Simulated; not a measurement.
## Single-point calculation of Pb (charge +0.5)

The run: single-point calculation of Pb (1 atom in the cell, total charge +0.5). Method and program: DFT PBE, scalar-relativistic, plane waves, PAW, no spin polarisation.

The structure derives from an entry of the Crystallography Open Database.

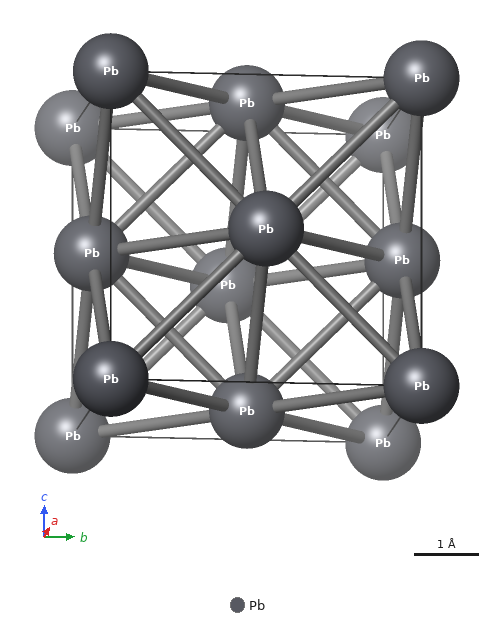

**Figure 1.** The structure as given in the input (ball-and-stick view of the cell 4 times as large as that of the calculation, set on its symmetry axes, seen at an oblique angle).

### Input file
```yaml
crystal:
  lattice:
    - [0.0, 2.47502, 2.47502]
    - [2.47502, 0.0, 2.47502]
    - [2.47502, 2.47502, 0.0]
  atoms:
    - { symbol: Pb, position: [0.0, 0.0, 0.0] }
total_charge: 0.5
basis:
  ecutwfc: 420
  fft_grid_basis: typed
kpoints:
  mp_grid: { grid: [12, 12, 12] }
hamiltonian:
  xc: pbe
scf:
  occupations: { method: gaussian, width: 0.05 }
output:
  forces: true
  stress: true
  eigenvalues: true
  bader: true
  write_density: true
  volumetric_format: npy
```

Command:
```bash
dft run input.yaml --threads 1 --pin off --max-ram 2560MiB --backend cpu --events-out ev --progress --plain --runs-dir out
```

### Output
```
Engine: dft, aarch64-unknown-linux-gnu
Pseudopotentials: kind: paw
Pseudopotential: Pb, paw, valence charge 14, recommended cutoff 420 eV (normal), Pb.paw
Functional definition: PBE
  parameter kappa = 0.804
  parameter beta = 0.06672455060314922
  exchange = pbe_x(kappa = kappa, mu = beta*pi^2/3)
  correlation = pbe_c(beta = beta)
Crystal: 1 atoms, lattice volume = 30.323 Å³
Basis set: ecut = 420 eV, 609 PW (Γ), exchange–correlation on 48×48×48 points (8 copies of the dense FFT grid, shifted against one another)
Bands: 11, of which v1, the nominal top of the filled ones, is band 7 counted from 1 (6 counted from 0)
Symmetry: 48 space group operations
Space group: Fm-3m (ITA 225), of the structure as read, at distance tolerance 3.1e-5 Å
k-points: 72 of 1728
Non-local potential: Pb, projectors of the file, l = 0: 2, l = 1: 2, l = 2: 2, l = 3: 2
PAW form: soft (Blöchl's): semilocal exchange-correlation on the pseudo side does not see the compensation charge
PAW one-centre angular grid: Pb, 590 points (default); XC on 64 Gauss nodes
Initial density: superposition of atomic densities (neutral atoms scaled as one to the charged cell's electrons: chi_scale 0, normalization atom), corrected by the library's trained network
Initial wavefunctions: pseudopotential atomic-orbital guess
Functional: x = pbe(κ = 0.804, μ = 0.2195149727645171), c = pbe(β = 0.06672455060314922)
SCF iter   1: F=—  HF=-11912.571619 eV  |F-HF|=—  |Δ(HF+E_count)|=         —  Δρ=7.21e-2  dr2=1.71e0  ethr=1.77e-3  ⟨swp⟩=5.7  Hψ=5298  notcnv=0
preconditioner: auto → none  [metal: Δε(μ)=0.039 eV  Ē_g=22.095 eV  σ=0.050 eV  W_gap=0.37  n_scr=8 (ndim 8)  ℏωp=24.8 eV  f_vac=0.000  D(μ)=0.58/eV (n_scr^D=0)  sad-step TF]
SCF iter   2: F=—  HF=-11911.926650 eV  |F-HF|=—  |Δ(HF+E_count)|=   6.45e-1  Δρ=3.27e-2  dr2=4.40e-1  ethr=1.77e-3  ⟨swp⟩=3.0  Hψ=2368  notcnv=0  defer=25
SCF iter   3: F=—  HF=-11911.732878 eV  |F-HF|=—  |Δ(HF+E_count)|=   1.94e-1  Δρ=8.06e-3  dr2=9.27e-3  ethr=1.77e-3  ⟨swp⟩=3.0  Hψ=1806  notcnv=0  defer=25
SCF iter   4: F=—  HF=-11911.735885 eV  |F-HF|=—  |Δ(HF+E_count)|=   3.01e-3  Δρ=1.16e-3  dr2=1.82e-4  ethr=6.87e-5  ⟨swp⟩=2.0  Hψ=1209  notcnv=0  defer=25
SCF iter   5: F=—  HF=-11911.735877 eV  |F-HF|=—  |Δ(HF+E_count)|=   8.00e-6  Δρ=6.96e-5  dr2=4.94e-7  ethr=1.35e-6  ⟨swp⟩=2.0  Hψ=851  notcnv=0  defer=25
SCF iter   6: F=—  HF=-11911.735878 eV  |F-HF|=—  |Δ(HF+E_count)|=   8.80e-7  Δρ=7.18e-6  dr2=1.54e-8  ethr=7.41e-10  ⟨swp⟩=8.2  Hψ=4492  notcnv=0
SCF iter   7: F=-11911.735878 eV  HF=-11911.735878 eV  |F-HF|=7.28e-12  |Δ(HF+E_count)|=   6.14e-9  Δρ=2.55e-7  dr2=8.22e-12  ethr=1.14e-10  ⟨swp⟩=2.0  Hψ=2520  notcnv=0
SCF 1 converged in 7 iterations: F = -11911.735878 eV  dr2 = 8.22e-12
  greatest PAW one-centre occupation: 0.978 electrons in one spin orbital (limit 2), on the Pb atom at site 0 (counted from 0), in its partial waves of l = 2
```

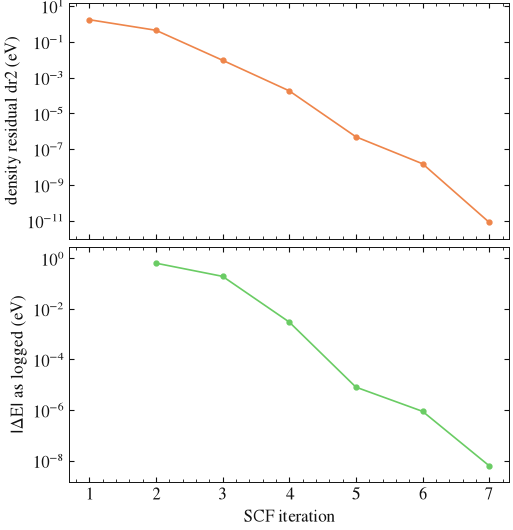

**Figure 2.** Convergence of the self-consistent field: density residual dr2 and size of the energy change against the SCF iteration. The residual falls at every step.

```
SCF converged after 7 iterations
Free energy (F): -11911.735878 eV
Harris-Foulkes:  -11911.735878 eV  (|F-HF|=7.28e-12)
Internal energy: -11911.735347 eV  (E = F + TS)
E sigma→0 (E₀):  -11911.735612 eV
Entropy (-TS):   -0.000532 eV (-0.532 meV/atom)
Fermi energy:    10.235516 eV
--- Per-component energies (eV) ---
  E_band       = -40.236145
  E_kinetic    = 282.478346
  E_local      = -1018.143044  (includes V_loc(G=0)·N_el)
  E_nonlocal   = 348.117502
  E_hartree    = 403.527908
  E_xc         = -216.178914
  E_vxc        = -126.494991  (∫ρ·V_xc dr)
  E_paw        = -10404.477440  (= ΣΔE_a)
  E_vpaw       = -333.249772  (= ΣTr[D̂ρ^β])
  E_aug_tail   = 0.000051  (compensation charges beyond the density's cutoff)
  E_ewald      = -1307.059754
  E_smearing   = -0.000532  (= −TS)
  E_closure    = 0.000000  (closes the sum)
  E_deformation_potential = 8.038372  (in the stress; not in F)
  Σ components = -11911.735878   (vs F -11911.735878, Δ=0.00e0)
--- Forces (eV/Å), atoms counted from 1 ---
  atom   1  Pb    -0.00000000    -0.00000000    -0.00000000
  max |Σ_I F_I| component: 3.12e-31 eV/Å
--- Stress (GPa, compression-positive) ---
        6.116516       0.000000       0.000000
        0.000000       6.116516       0.000000
        0.000000       0.000000       6.116516
  P = ⅓ Tr σ = 6.1165 GPa (61.165 kbar)
--- Band table (eV; the first three rows and the last of 72) ---
  k-point 0: bands = ["-6.0276", "-6.0276", "-6.0276", "-5.8878", "-5.8878", "-0.5300", "18.6382", "18.6382", "18.6382", "21.0937", "22.6676"]
  k-point 1: bands = ["-6.0276", "-6.0178", "-6.0178", "-5.8883", "-5.8883", "-0.3970", "17.1282", "18.4735", "18.4735", "20.8123", "23.3212"]
  k-point 2: bands = ["-6.0293", "-5.9984", "-5.9984", "-5.8823", "-5.8823", "0.0020", "14.5602", "18.0740", "18.0740", "20.4987", "23.9547"]
  k-point 71: bands = ["-6.0096", "-5.9674", "-5.9674", "-5.8411", "-5.7253", "4.5192", "9.9215", "9.9215", "11.5982", "22.1829", "23.4725"]
--- Bader charges: 1 site ---
  site symbol  charge [e]  shift [e]
     0     Pb      0.5000     0.0000
  estimated error of the sums over rays = 4.4e-7 e
```

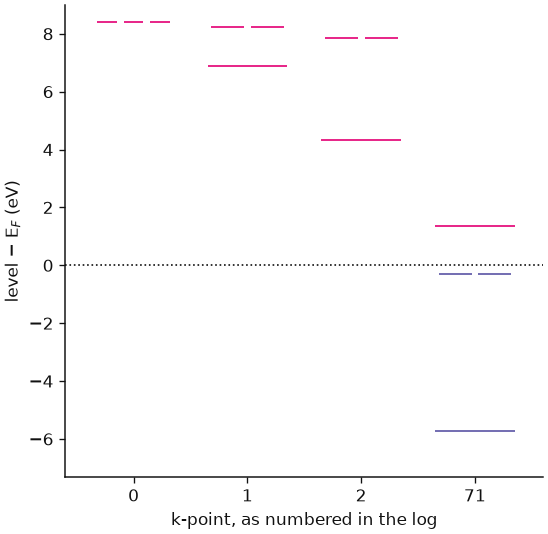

**Figure 3.** Kohn–Sham levels near the Fermi level (dotted) at the few k-points that the log prints; levels within 0.02 eV of each other stand side by side. The system is metallic on the full mesh.

### Key numbers

- outcome: converged
- space group (tolerance 0.01 Å): Fm-3m (225)
- electrons treated: 13.500
- free energy: −11911.7359 eV
- Fermi energy: 10.236 eV
- gap on the k-point mesh: none (metallic)
- pressure: 6.12 GPa
- largest force (length of the vector): under 0.001 eV/Å
- hardware: 1 thread of Arm Neoverse V1, 24 GiB of memory available, shared host
- wall time: 3.6 s
- peak memory: 0.29 GiB

Spin–orbit coupling is left out, which matters for Pb.
